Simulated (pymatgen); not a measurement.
# CaC₂ seen with X-rays and with neutrons

CaC₂ (space group Immm, No. 71), a = 3.790 Å, b = 4.887 Å and c = 5.360 Å (computed by DFT). The two patterns below are simulations from the same structure, for Cu Kα radiation (1.5418 Å) and neutrons of 1.225 Å (without magnetic scattering). The axis Q = 4π sin θ/λ doesn’t depend on the wavelength, so lines of the same planes stand at the same place.

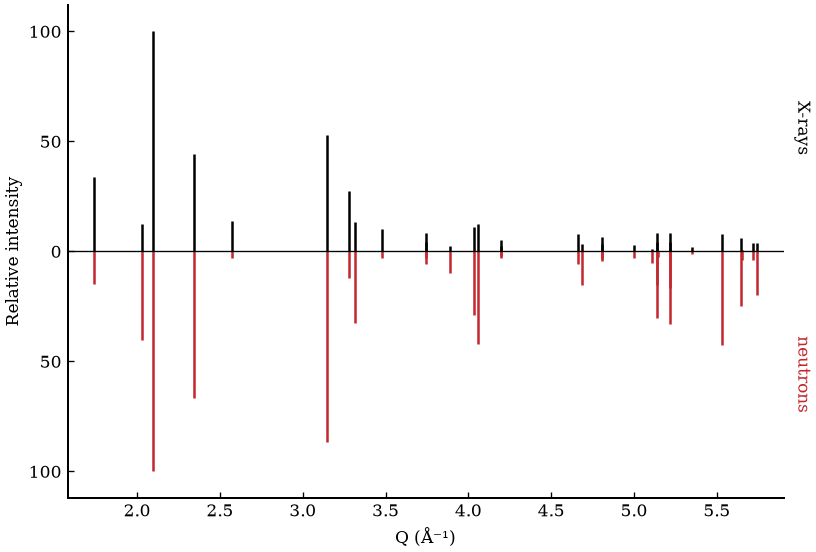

(110), at d = 2.995 Å, is the strongest line with both in the range shown. (141) goes from 8 % with X-rays to 43 % with neutrons. X-rays scatter from electrons, so Ca with 20 of them outweighs C with 6, and the atoms' scattering falls off towards high Q. Neutrons scatter from nuclei, without such a fall-off, and with scattering lengths that have nothing to do with the number of electrons: 4.7 fm for Ca and 6.6 fm for C. The X-ray pattern was computed with the atoms at rest, the neutron pattern with B factors of 0.5 to 0.9 Å². Both patterns are scaled to their strongest line in the range shown; lines under about 0.5 % are missing. The run says nothing on whether this crystal structure is the stable one.

Measured cost of the runs behind these results (pymatgen, CaC2), all on 1 thread of Arm Neoverse V2, shared host:

| run | wall time |
| --- | --- |
| X-ray powder pattern | 1.3 s |
| neutron powder pattern | 1.3 s |
